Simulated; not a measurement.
## Geometry relaxation, with input and output: Sc$_{2}$Ge$_{6}$Pt (part 1 of 2)

Sc$_{2}$Ge$_{6}$Pt (Amm2, 9 atoms in the cell), computed with DFT r2SCAN, scalar-relativistic, plane waves, PAW, no spin polarisation.

The structure derives from a Materials Project entry. It belongs to a series of runs on one base structure; here: Yb -> Sc on all its sites, cell and atoms relaxed. Figures and captions count atoms from 1; the log counts them from 0 in places.

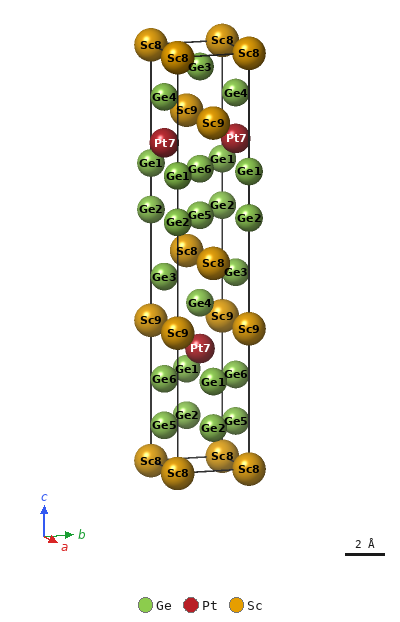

The starting structure (spheres-only view of the cell 2 times as large as that of the calculation, set on its symmetry axes, seen slightly off an axis; atoms are numbered from 1 in the order of the input).

## Summary

```tsv
quantity	value
outcome	converged
space group (tolerance 0.01 Å)	Amm2 (38)
electrons treated	124
free energy	−42639.3331 eV
Fermi energy	12.535 eV
gap on the k-point mesh	none (metallic)
pressure	−0.03 GPa
final volume	166.62 Å³
largest force (length of the vector) at the end	0.043 eV/Å
final cell	a = 3.952 Å, b = 10.890 Å, c = 10.890 Å, α = 20.83°, β = 90.00°, γ = 90.00°
hardware	8 threads of Arm Neoverse V2, 24 GiB of memory available, shared host
wall time	1.8 min (CPU time 14 min)
peak memory	1.5 GiB
```

Spin–orbit coupling is left out, which matters for Pt.

## The input
```yaml
crystal:
  lattice:
    - [4.0737793096, 0.0, 0.0]
    - [0.0, 1.9438218796, 10.83111709]
    - [0.0, -1.9438218796, 10.83111709]
  atoms:
    - { symbol: Ge, position: [0.0, 0.2848583919, 0.2848583919] }
    - { symbol: Ge, position: [0.0, 0.3966589773, 0.3966589773] }
    - { symbol: Ge, position: [0.5, 0.5425975396, 0.5425975396] }
    - { symbol: Ge, position: [0.5, 0.1104665316, 0.1104665316] }
    - { symbol: Ge, position: [0.5, 0.9003343104, 0.9003343104] }
    - { symbol: Ge, position: [0.5, 0.7885260467, 0.7885260467] }
    - { symbol: Pt, position: [0.5, 0.2208205094, 0.2208205094] }
    - { symbol: Sc, position: [0.0, 1.0006502633, 1.0006502633] }
    - { symbol: Sc, position: [0.0, 0.6630874298, 0.6630874298] }
basis:
  ecutwfc: 500
kpoints:
  mp_grid: { grid: [6, 6, 6] }
hamiltonian:
  xc: r2scan
scf:
  occupations: { method: gaussian, width: 0.1 }
output:
  forces: true
  stress: true
  eigenvalues: true
relax:
  adjacent_minimum: "off"
  f_tol: 0.05
  max_steps: 50
  cell: { stress_tol: 0.5 }
```

Launched with:
```bash
dft run input.yaml --threads 8 --pin off --max-ram 14336MiB --backend cpu --events-out ev --progress --plain --runs-dir out
```

## What the program printed
```
basis.fft_grid_basis auto: the FFT boxes are laid along the combinations [[1, 0, 0], [0, 1, -1], [0, 0, 1]] of the cell's own vectors, 4.074, 3.888 and 11.004 Å long. The dense box has 30×30×81 points. Along the cell's own vectors, as sized, it would have 30×81×81, 2.70 times as many. Of the 4 symmetry operations that the crystal satisfies within crystal.symmetry.tolerance (time reversal apart; of a slab, those that keep its plane) the dense box along the cell's own vectors carries 4, and the one as laid loses 2 of those. basis.fft_grid_basis: typed keeps the cell's own vectors: state it where this run's energies or levels are differenced outside the engine with another run's, or held beside a run that keeps those vectors.
Engine: dft, aarch64-unknown-linux-gnu
Pseudopotentials: kind: paw
Pseudopotential: Ge, paw, valence charge 14, recommended cutoff 500 eV (meta_gga), Ge.paw
Pseudopotential: Pt, paw, valence charge 18, recommended cutoff 500 eV (meta_gga), Pt.paw
Pseudopotential: Sc, paw, valence charge 11, recommended cutoff 500 eV (meta_gga), Sc.paw
Functional definition: r2SCAN
  parameter k0 = 0.174
  parameter k1 = 0.065
  parameter a1 = 4.9479
  exchange = r2scan_x(k0 = k0, k1 = k1, a1 = a1)
  correlation = r2scan_c
Crystal: 9 atoms, lattice volume = 171.537 Å³
Basis set: ecut = 500 eV, 4371 PW (Γ), FFT grids on a1, a2−a3, a3, exchange–correlation on 120×120×324 points (64 copies of the dense FFT grid, shifted against one another)
Bands: 75, of which v1, the nominal top of the filled ones, is band 62 counted from 1 (61 counted from 0)
Symmetry: 4 space group operations
Space group: Amm2 (ITA 38), of the structure as read, at distance tolerance 5.6e-5 Å
k-points: 52 of 216 (time reversal used)
Non-local potential: Ge, projectors of the file, l = 0: 2, l = 1: 2, l = 2: 3, l = 3: 1
Non-local potential: Pt, projectors of the file, l = 0: 3, l = 1: 2, l = 2: 2, l = 3: 1
Non-local potential: Sc, projectors of the file, l = 0: 3, l = 1: 2, l = 2: 3, l = 3: 1
PAW form: soft (Blöchl's): semilocal exchange-correlation on the pseudo side does not see the compensation charge
PAW frozen core: Ge, regenerated for the run's functional (the file was generated under x = pbe(κ = 0.804, μ = 0.2195149727645171), c = pbe(β = 0.06672455060314922))
PAW frozen core: Pt, regenerated for the run's functional (the file was generated under x = pbe(κ = 0.804, μ = 0.2195149727645171), c = pbe(β = 0.06672455060314922))
PAW frozen core: Sc, regenerated for the run's functional (the file was generated under x = pbe(κ = 0.804, μ = 0.2195149727645171), c = pbe(β = 0.06672455060314922))
PAW one-centre angular grid: Ge, 590 points (default); XC on 160 Gauss nodes
PAW one-centre angular grid: Pt, 590 points (default); XC on 160 Gauss nodes
PAW one-centre angular grid: Sc, 590 points (default); XC on 160 Gauss nodes
Initial density: superposition of atomic densities (neutral atoms: chi_scale 0, normalization atom), corrected by the library's trained network
Initial wavefunctions: pseudopotential atomic-orbital guess
Functional: x = r2scan, c = r2scan; τ floored in thin density (d = 2e-4 eV/Å³)
SCF iter   1: F=—  HF=-42639.082605 eV  |F-HF|=—  |Δ(HF+E_count)|=         —  Δρ=1.45e-2  dr2=9.17e-1  dr2_τ=6.61e-2  ethr=1.77e-3  ⟨swp⟩=5.7  Hψ=13034  notcnv=0  defer=37
preconditioner: auto → Kerker (q_TF=auto, 2.585 Å⁻¹)  [metal: Δε(μ)=0.003 eV  Ē_g=21.116 eV  σ=0.100 eV  W_gap=0.02  n_scr=50 (ndim 8)  ℏωp=30.0 eV  f_vac=0.000  D(μ)=2.85/eV (n_scr^D=14)]
SCF iter   2: F=—  HF=-42639.096878 eV  |F-HF|=—  |Δ(HF+E_count)|=   1.43e-2  Δρ=4.66e-3  dr2=1.28e-1  dr2_τ=1.06e-2  ethr=7.40e-4  ⟨swp⟩=2.9  Hψ=7600  notcnv=0  defer=275
SCF iter   3: F=—  HF=-42639.099261 eV  |F-HF|=—  |Δ(HF+E_count)|=   2.38e-3  Δρ=2.59e-3  dr2=3.24e-2  dr2_τ=5.19e-4  ethr=1.03e-4  ⟨swp⟩=2.0  Hψ=3855  notcnv=0  defer=275
SCF iter   4: F=—  HF=-42639.100748 eV  |F-HF|=—  |Δ(HF+E_count)|=   1.49e-3  Δρ=7.81e-4  dr2=6.86e-3  dr2_τ=1.06e-4  ethr=2.62e-5  ⟨swp⟩=2.1  Hψ=4412  notcnv=0  defer=275
SCF iter   5: F=—  HF=-42639.100469 eV  |F-HF|=—  |Δ(HF+E_count)|=   2.79e-4  Δρ=3.64e-4  dr2=1.42e-3  dr2_τ=1.24e-5  ethr=5.53e-6  ⟨swp⟩=3.0  Hψ=6260  notcnv=0  defer=275
SCF iter   6: F=—  HF=-42639.100468 eV  |F-HF|=—  |Δ(HF+E_count)|=   7.65e-7  Δρ=2.13e-4  dr2=2.16e-4  dr2_τ=1.40e-5  ethr=1.14e-6  ⟨swp⟩=2.0  Hψ=4119  notcnv=0  defer=275
SCF iter   7: F=—  HF=-42639.100468 eV  |F-HF|=—  |Δ(HF+E_count)|=   5.84e-8  Δρ=8.54e-5  dr2=3.49e-5  dr2_τ=1.25e-6  ethr=1.74e-7  ⟨swp⟩=2.0  Hψ=4343  notcnv=0  defer=275
SCF iter   8: F=—  HF=-42639.100419 eV  |F-HF|=—  |Δ(HF+E_count)|=   4.96e-5  Δρ=4.22e-5  dr2=9.11e-6  dr2_τ=2.98e-7  ethr=2.81e-8  ⟨swp⟩=2.0  Hψ=6809  notcnv=0  defer=275
SCF iter   9: F=—  HF=-42639.100419 eV  |F-HF|=—  |Δ(HF+E_count)|=   5.01e-8  Δρ=1.62e-5  dr2=9.09e-7  dr2_τ=5.67e-8  ethr=7.35e-9  ⟨swp⟩=2.0  Hψ=6489  notcnv=0  defer=275
SCF iter  10: F=—  HF=-42639.100419 eV  |F-HF|=—  |Δ(HF+E_count)|=   1.29e-7  Δρ=6.55e-6  dr2=1.20e-7  dr2_τ=4.11e-9  ethr=7.33e-10  ⟨swp⟩=2.0  Hψ=4598  notcnv=0  defer=275
SCF iter  11: F=-42639.100419 eV  HF=-42639.100419 eV  |F-HF|=1.42e-8  |Δ(HF+E_count)|=   6.30e-8  Δρ=2.49e-6  dr2=2.48e-8  dr2_τ=7.85e-10  ethr=8.06e-11  ⟨swp⟩=9.4  Hψ=14428  notcnv=0
SCF 1 converged in 11 iterations: F = -42639.100419 eV  dr2 = 2.48e-8
  greatest PAW one-centre occupation: 1.000 electrons in one spin orbital (limit 2), on the Pt atom at site 6 (counted from 0), in its partial waves of l = 0
relax step   1: F+E_penalty+E_count = -42639.10041882 eV  Δ(F+E_penalty+E_count) = +0.000e0 eV  max|allowed force component| = 9.021e-1 eV/Å  Δτ_max = 0.0000 Å  P = -0.949 GPa  Ω = 171.537 Å³  (11 SCF iters, dr2 threshold 1.00e-7 eV, accepted)
Crystal: 9 atoms, lattice volume = 163.023 Å³
Basis set: ecut = 500 eV, 4107 PW (Γ), FFT grids on a1, a2−a3, a3, exchange–correlation on 120×120×324 points (64 copies of the dense FFT grid, shifted against one another)
Initial density: handed on by an earlier stage of this run
Initial wavefunctions: those handed on with the density
iter 1 solved again at ethr=2.03e-3 eV; its pass at ethr=3.10e-3 eV (dr2=2.52e0 eV) is discarded
SCF iter   1: F=—  HF=-42638.859564 eV  |F-HF|=—  |Δ(HF+E_count)|=         —  Δρ=1.91e-2  dr2=2.52e0  dr2_τ=1.19e0  ethr=2.03e-3  ⟨swp⟩=1.2  Hψ=16960  notcnv=0
preconditioner: auto → Kerker (q_TF=auto, 2.607 Å⁻¹)  [metal: Δε(μ)=0.058 eV  Ē_g=20.860 eV  σ=0.100 eV  W_gap=0.31  n_scr=50 (ndim 8)  ℏωp=30.8 eV  f_vac=0.000  D(μ)=2.91/eV (n_scr^D=16)]
SCF iter   2: F=—  HF=-42639.288333 eV  |F-HF|=—  |Δ(HF+E_count)|=   4.29e-1  Δρ=8.57e-3  dr2=4.54e-1  dr2_τ=1.34e-2  ethr=2.03e-3  ⟨swp⟩=2.4  Hψ=5052  notcnv=0  defer=1
SCF iter   3: F=—  HF=-42639.280841 eV  |F-HF|=—  |Δ(HF+E_count)|=   7.49e-3  Δρ=3.97e-3  dr2=1.69e-1  dr2_τ=1.02e-3  ethr=3.66e-4  ⟨swp⟩=2.0  Hψ=4658  notcnv=0  defer=124
SCF iter   4: F=—  HF=-42639.270367 eV  |F-HF|=—  |Δ(HF+E_count)|=   1.05e-2  Δρ=1.35e-3  dr2=1.03e-2  dr2_τ=1.75e-4  ethr=1.36e-4  ⟨swp⟩=2.0  Hψ=4471  notcnv=0  defer=176
SCF iter   5: F=—  HF=-42639.269999 eV  |F-HF|=—  |Δ(HF+E_count)|=   3.67e-4  Δρ=8.21e-4  dr2=2.91e-3  dr2_τ=2.65e-5  ethr=8.29e-6  ⟨swp⟩=2.0  Hψ=5415  notcnv=0  defer=176
SCF iter   6: F=—  HF=-42639.270011 eV  |F-HF|=—  |Δ(HF+E_count)|=   1.16e-5  Δρ=2.97e-4  dr2=4.77e-4  dr2_τ=7.14e-6  ethr=2.35e-6  ⟨swp⟩=2.0  Hψ=5306  notcnv=0  defer=176
SCF iter   7: F=—  HF=-42639.269977 eV  |F-HF|=—  |Δ(HF+E_count)|=   3.36e-5  Δρ=1.35e-4  dr2=8.37e-5  dr2_τ=6.59e-6  ethr=3.84e-7  ⟨swp⟩=2.0  Hψ=4369  notcnv=0  defer=194
SCF iter   8: F=—  HF=-42639.269979 eV  |F-HF|=—  |Δ(HF+E_count)|=   1.78e-6  Δρ=5.58e-5  dr2=1.15e-5  dr2_τ=4.91e-7  ethr=6.75e-8  ⟨swp⟩=2.0  Hψ=4373  notcnv=0  defer=194
SCF iter   9: F=—  HF=-42639.269980 eV  |F-HF|=—  |Δ(HF+E_count)|=   7.36e-7  Δρ=2.24e-5  dr2=2.31e-6  dr2_τ=4.35e-8  ethr=9.31e-9  ⟨swp⟩=2.0  Hψ=6544  notcnv=0  defer=194
SCF iter  10: F=-42639.269980 eV  HF=-42639.269980 eV  |F-HF|=1.84e-7  |Δ(HF+E_count)|=   2.76e-7  Δρ=8.64e-6  dr2=2.97e-7  dr2_τ=7.28e-9  ethr=7.26e-10  ⟨swp⟩=8.4  Hψ=15672  notcnv=0
SCF 2 converged in 10 iterations: F = -42639.269980 eV  dr2 = 2.97e-7
relax step   2: F+E_penalty+E_count = -42639.26997980 eV  Δ(F+E_penalty+E_count) = -1.696e-1 eV  max|allowed force component| = 4.152e-1 eV/Å  Δτ_max = 0.1961 Å  P = +2.461 GPa  Ω = 163.023 Å³  energy of the carried Pulay correction = +3.771e-3 eV  (10 SCF iters, dr2 threshold 9.00e-7 eV, accepted)
Crystal: 9 atoms, lattice volume = 166.924 Å³
Basis set: ecut = 500 eV, 4223 PW (Γ), FFT grids on a1, a2−a3, a3, exchange–correlation on 120×120×324 points (64 copies of the dense FFT grid, shifted against one another)
iter 1 solved again at ethr=3.64e-4 eV; its pass at ethr=3.10e-3 eV (dr2=4.51e-1 eV) is discarded
SCF iter   1: F=—  HF=-42639.214850 eV  |F-HF|=—  |Δ(HF+E_count)|=         —  Δρ=6.94e-3  dr2=4.51e-1  dr2_τ=1.15e-1  ethr=3.64e-4  ⟨swp⟩=1.2  Hψ=19820  notcnv=0
preconditioner: auto → Kerker (q_TF=auto, 2.596 Å⁻¹)  [metal: Δε(μ)=0.013 eV  Ē_g=20.973 eV  σ=0.100 eV  W_gap=0.07  n_scr=50 (ndim 8)  ℏωp=30.4 eV  f_vac=0.000  D(μ)=2.94/eV (n_scr^D=16)]
SCF iter   2: F=—  HF=-42639.334691 eV  |F-HF|=—  |Δ(HF+E_count)|=   1.20e-1  Δρ=3.28e-3  dr2=9.57e-2  dr2_τ=1.59e-3  ethr=3.63e-4  ⟨swp⟩=2.1  Hψ=4657  notcnv=0
SCF iter   3: F=—  HF=-42639.330968 eV  |F-HF|=—  |Δ(HF+E_count)|=   3.72e-3  Δρ=1.25e-3  dr2=2.15e-2  dr2_τ=2.26e-4  ethr=7.72e-5  ⟨swp⟩=1.1  Hψ=3918  notcnv=0
SCF iter   4: F=—  HF=-42639.329665 eV  |F-HF|=—  |Δ(HF+E_count)|=   1.30e-3  Δρ=4.62e-4  dr2=2.09e-3  dr2_τ=3.50e-5  ethr=1.73e-5  ⟨swp⟩=1.4  Hψ=3936  notcnv=0
SCF iter   5: F=—  HF=-42639.329601 eV  |F-HF|=—  |Δ(HF+E_count)|=   6.41e-5  Δρ=2.51e-4  dr2=4.04e-4  dr2_τ=4.98e-6  ethr=1.69e-6  ⟨swp⟩=1.9  Hψ=4051  notcnv=0
SCF iter   6: F=—  HF=-42639.329548 eV  |F-HF|=—  |Δ(HF+E_count)|=   5.23e-5  Δρ=1.15e-4  dr2=5.74e-5  dr2_τ=1.41e-6  ethr=3.26e-7  ⟨swp⟩=2.0  Hψ=5970  notcnv=0
SCF iter   7: F=—  HF=-42639.329543 eV  |F-HF|=—  |Δ(HF+E_count)|=   4.97e-6  Δρ=5.22e-5  dr2=1.19e-5  dr2_τ=1.29e-7  ethr=4.63e-8  ⟨swp⟩=2.0  Hψ=5978  notcnv=0  defer=3
SCF iter   8: F=—  HF=-42639.329545 eV  |F-HF|=—  |Δ(HF+E_count)|=   1.28e-6  Δρ=2.12e-5  dr2=1.22e-6  dr2_τ=6.23e-8  ethr=9.60e-9  ⟨swp⟩=2.0  Hψ=5262  notcnv=0  defer=3
SCF iter   9: F=-42639.329545 eV  HF=-42639.329545 eV  |F-HF|=3.05e-7  |Δ(HF+E_count)|=   2.25e-7  Δρ=1.03e-5  dr2=4.78e-7  dr2_τ=2.46e-8  ethr=7.26e-10  ⟨swp⟩=5.4  Hψ=13934  notcnv=0
SCF 3 converged in 9 iterations: F = -42639.329545 eV  dr2 = 4.78e-7
relax step   3: F+E_penalty+E_count = -42639.32954457 eV  Δ(F+E_penalty+E_count) = -5.956e-2 eV  max|allowed force component| = 1.364e-1 eV/Å  Δτ_max = 0.0698 Å  P = +0.085 GPa  Ω = 166.924 Å³  energy of the carried Pulay correction = +2.019e-3 eV  (9 SCF iters, dr2 threshold 9.00e-7 eV, accepted)
Crystal: 9 atoms, lattice volume = 166.864 Å³
Basis set: ecut = 500 eV, 4215 PW (Γ), FFT grids on a1, a2−a3, a3, exchange–correlation on 120×120×324 points (64 copies of the dense FFT grid, shifted against one another)
iter 1 solved again at ethr=5.86e-6 eV; its pass at ethr=3.10e-3 eV (dr2=7.26e-3 eV) is discarded
SCF iter   1: F=—  HF=-42639.322128 eV  |F-HF|=—  |Δ(HF+E_count)|=         —  Δρ=1.11e-3  dr2=7.18e-3  dr2_τ=2.27e-2  ethr=5.86e-6  ⟨swp⟩=1.6  Hψ=12820  notcnv=0
preconditioner: auto → Kerker (q_TF=auto, 2.597 Å⁻¹)  [metal: Δε(μ)=0.026 eV  Ē_g=20.905 eV  σ=0.100 eV  W_gap=0.15  n_scr=50 (ndim 8)  ℏωp=30.4 eV  f_vac=0.000  D(μ)=2.98/eV (n_scr^D=16)]
SCF iter   2: F=—  HF=-42639.333666 eV  |F-HF|=—  |Δ(HF+E_count)|=   1.15e-2  Δρ=6.62e-4  dr2=3.13e-3  dr2_τ=2.08e-5  ethr=5.79e-6  ⟨swp⟩=2.0  Hψ=6899  notcnv=0
SCF iter   3: F=—  HF=-42639.333462 eV  |F-HF|=—  |Δ(HF+E_count)|=   2.04e-4  Δρ=2.15e-4  dr2=6.59e-4  dr2_τ=1.34e-5  ethr=2.52e-6  ⟨swp⟩=1.2  Hψ=3915  notcnv=0
SCF iter   4: F=—  HF=-42639.333359 eV  |F-HF|=—  |Δ(HF+E_count)|=   1.03e-4  Δρ=1.32e-4  dr2=9.68e-5  dr2_τ=2.97e-6  ethr=5.31e-7  ⟨swp⟩=1.8  Hψ=4013  notcnv=0
SCF iter   5: F=—  HF=-42639.333357 eV  |F-HF|=—  |Δ(HF+E_count)|=   1.55e-6  Δρ=6.78e-5  dr2=2.12e-5  dr2_τ=6.86e-7  ethr=7.80e-8  ⟨swp⟩=2.0  Hψ=4034  notcnv=0
SCF iter   6: F=—  HF=-42639.333358 eV  |F-HF|=—  |Δ(HF+E_count)|=   2.32e-7  Δρ=2.08e-5  dr2=1.38e-6  dr2_τ=5.13e-8  ethr=1.71e-8  ⟨swp⟩=2.8  Hψ=6595  notcnv=0
SCF iter   7: F=-42639.333358 eV  HF=-42639.333358 eV  |F-HF|=1.66e-7  |Δ(HF+E_count)|=   2.47e-7  Δρ=1.00e-5  dr2=3.28e-7  dr2_τ=9.49e-9  ethr=7.26e-10  ⟨swp⟩=5.4  Hψ=13988  notcnv=0
SCF 4 converged in 7 iterations: F = -42639.333358 eV  dr2 = 3.28e-7
relax step   4: F+E_penalty+E_count = -42639.33335781 eV  Δ(F+E_penalty+E_count) = -3.813e-3 eV  max|allowed force component| = 6.386e-2 eV/Å  Δτ_max = 0.0139 Å  P = -0.031 GPa  Ω = 166.864 Å³  energy of the carried Pulay correction = +2.046e-3 eV  (7 SCF iters, dr2 threshold 9.00e-7 eV, accepted)
Crystal: 9 atoms, lattice volume = 166.621 Å³
Basis set: ecut = 500 eV, 4207 PW (Γ), FFT grids on a1, a2−a3, a3, exchange–correlation on 120×120×324 points (64 copies of the dense FFT grid, shifted against one another)
iter 1 solved again at ethr=1.01e-5 eV; its pass at ethr=3.10e-3 eV (dr2=1.25e-2 eV) is discarded
SCF iter   1: F=—  HF=-42639.324158 eV  |F-HF|=—  |Δ(HF+E_count)|=         —  Δρ=1.06e-3  dr2=1.23e-2  dr2_τ=2.30e-2  ethr=1.01e-5  ⟨swp⟩=1.1  Hψ=12717  notcnv=0
preconditioner: auto → Kerker (q_TF=auto, 2.597 Å⁻¹)  [metal: Δε(μ)=0.027 eV  Ē_g=20.906 eV  σ=0.100 eV  W_gap=0.15  n_scr=50 (ndim 8)  ℏωp=30.4 eV  f_vac=0.000  D(μ)=3.03/eV (n_scr^D=16)]
SCF iter   2: F=—  HF=-42639.335681 eV  |F-HF|=—  |Δ(HF+E_count)|=   1.15e-2  Δρ=6.41e-4  dr2=6.06e-3  dr2_τ=2.47e-5  ethr=9.96e-6  ⟨swp⟩=2.0  Hψ=5805  notcnv=0
SCF iter   3: F=—  HF=-42639.335132 eV  |F-HF|=—  |Δ(HF+E_count)|=   5.49e-4  Δρ=2.43e-4  dr2=9.53e-4  dr2_τ=2.24e-5  ethr=4.89e-6  ⟨swp⟩=1.4  Hψ=3941  notcnv=0
SCF iter   4: F=—  HF=-42639.335068 eV  |F-HF|=—  |Δ(HF+E_count)|=   6.41e-5  Δρ=1.56e-4  dr2=7.65e-5  dr2_τ=2.62e-6  ethr=7.69e-7  ⟨swp⟩=2.0  Hψ=4071  notcnv=0
SCF iter   5: F=—  HF=-42639.335024 eV  |F-HF|=—  |Δ(HF+E_count)|=   4.34e-5  Δρ=6.32e-5  dr2=1.65e-5  dr2_τ=1.81e-7  ethr=6.17e-8  ⟨swp⟩=2.0  Hψ=5977  notcnv=0
SCF iter   6: F=—  HF=-42639.335022 eV  |F-HF|=—  |Δ(HF+E_count)|=   1.82e-6  Δρ=2.67e-5  dr2=2.11e-6  dr2_τ=9.26e-8  ethr=1.33e-8  ⟨swp⟩=2.0  Hψ=5997  notcnv=0
SCF iter   7: F=—  HF=-42639.335023 eV  |F-HF|=—  |Δ(HF+E_count)|=   5.18e-7  Δρ=1.04e-5  dr2=3.42e-7  dr2_τ=2.56e-8  ethr=1.70e-9  ⟨swp⟩=2.0  Hψ=6809  notcnv=0
SCF iter   8: F=-42639.335023 eV  HF=-42639.335023 eV  |F-HF|=7.14e-9  |Δ(HF+E_count)|=   1.36e-7  Δρ=4.10e-6  dr2=3.85e-8  dr2_τ=1.84e-9  ethr=2.06e-10  ⟨swp⟩=4.5  Hψ=12049  notcnv=0
SCF 5 converged in 8 iterations: F = -42639.335023 eV  dr2 = 3.85e-8
relax step   5: F+E_penalty+E_count = -42639.33502295 eV  Δ(F+E_penalty+E_count) = -1.665e-3 eV  max|allowed force component| = 4.261e-2 eV/Å  Δτ_max = 0.0169 Å  P = -0.026 GPa  Ω = 166.621 Å³  energy of the carried Pulay correction = +2.154e-3 eV  (8 SCF iters, dr2 threshold 2.55e-7 eV, accepted)
Basis set: ecut = 500 eV, 4207 PW (Γ), FFT grids on a1, a2−a3, a3, exchange–correlation on 120×120×320 points (64 copies of the dense FFT grid, shifted against one another)
Initial wavefunctions: pseudopotential atomic-orbital guess (no wavefunctions were taken with the density)
iter 1 solved again at ethr=1.10e-7 eV; its pass at ethr=3.10e-3 eV (dr2=1.36e-4 eV) is discarded
SCF iter   1: F=—  HF=-42639.333136 eV  |F-HF|=—  |Δ(HF+E_count)|=         —  Δρ=9.09e-5  dr2=1.03e-6  dr2_τ=8.91e-6  ethr=1.10e-7  ⟨swp⟩=3.0  Hψ=21421  notcnv=0
preconditioner: auto → Kerker (q_TF=auto, 2.597 Å⁻¹)  [metal: Δε(μ)=0.028 eV  Ē_g=20.917 eV  σ=0.100 eV  W_gap=0.16  n_scr=50 (ndim 8)  ℏωp=30.4 eV  f_vac=0.000  D(μ)=2.99/eV (n_scr^D=16)]
SCF iter   2: F=—  HF=-42639.333131 eV  |F-HF|=—  |Δ(HF+E_count)|=   4.63e-6  Δρ=4.87e-5  dr2=4.19e-7  dr2_τ=6.30e-7  ethr=8.34e-10  ⟨swp⟩=2.0  Hψ=6996  notcnv=0
SCF iter   3: F=—  HF=-42639.333147 eV  |F-HF|=—  |Δ(HF+E_count)|=   1.64e-5  Δρ=1.07e-5  dr2=3.57e-8  dr2_τ=2.98e-8  ethr=3.38e-10  ⟨swp⟩=2.0  Hψ=6764  notcnv=0
SCF iter   4: F=-42639.333148 eV  HF=-42639.333148 eV  |F-HF|=2.18e-8  |Δ(HF+E_count)|=   5.84e-7  Δρ=2.06e-6  dr2=6.47e-9  dr2_τ=6.63e-10  ethr=7.26e-12  ⟨swp⟩=4.9  Hψ=12520  notcnv=0
SCF 6 converged in 4 iterations: F = -42639.333148 eV  dr2 = 6.47e-9
relax step   6: F+E_penalty+E_count = -42639.33314806 eV  Δ(F+E_penalty+E_count) = +1.875e-3 eV  max|allowed force component| = 4.264e-2 eV/Å  Δτ_max = 0.0000 Å  P = -0.033 GPa  Ω = 166.621 Å³  stress off target by 5.12e-2 GPa  SCF on the basis re-selected at this cell (its energy is not comparable with the rows above)  (4 SCF iters)
```
